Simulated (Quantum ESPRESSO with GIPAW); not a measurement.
# Parts of the ³⁵Cl shielding in CCl₃

CCl₃, orthorhombic, space group Fmm2 (No. 42). The magnetic shielding tensors come from a GIPAW calculation (PBEsol, Quantum ESPRESSO), after the atoms had been relaxed in the given cell. The method adds up four parts: the currents of the core electrons, of the valence electrons as smooth waves, and two corrections for what these waves miss close to the nucleus, one diamagnetic and one paramagnetic.

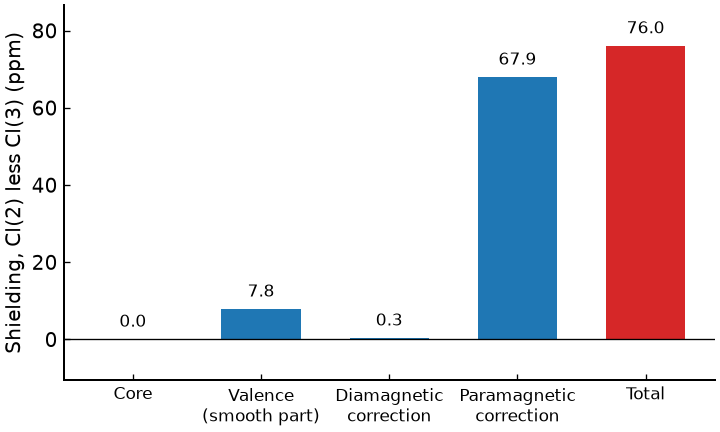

| site | neighbours | core | valence | diamagnetic corr. | paramagnetic corr. | shielding (ppm) |
| --- | --- | --- | --- | --- | --- | --- |
| Cl(3) | one Cl at 2.03 Å | 1049.9 | 31.5 | −8.4 | −636.9 | 436.1 |
| Cl(1) | one Cl at 2.03 Å | 1049.9 | 39.4 | −8.3 | −581.4 | 499.5 |
| Cl(2) | one C at 1.70 Å | 1049.9 | 39.3 | −8.1 | −568.9 | 512.1 |

Cl(2) is shielded by 76.0 ppm more than Cl(3). Most of this, 67.9 ppm, comes from the paramagnetic correction. The core part is that of the free atom and so the same on both. Paramagnetic currents need empty states that the field can mix in, so they answer to bonding far more than diamagnetic ones do. Whether CCl₃ takes this structure at room conditions isn't tested here.

Wall times in the study that this comes from, which may hold more runs than are used here (PBEsol, CCl3, 8 atoms, k-mesh 5×5×5, cutoff 55 Ry), all on 4 MPI ranks of Arm Neoverse V1, shared host:

| program | run | wall time |
| --- | --- | --- |
| Quantum ESPRESSO's pw.x | SCF | 1.9 min |
| Quantum ESPRESSO's gipaw.x | NMR shieldings | 20 min |

Each time is that of one step. Some steps read the files of earlier runs, which need not all be listed here.

[This study's Quantum ESPRESSO runs used a patched development version (8.0dev).]
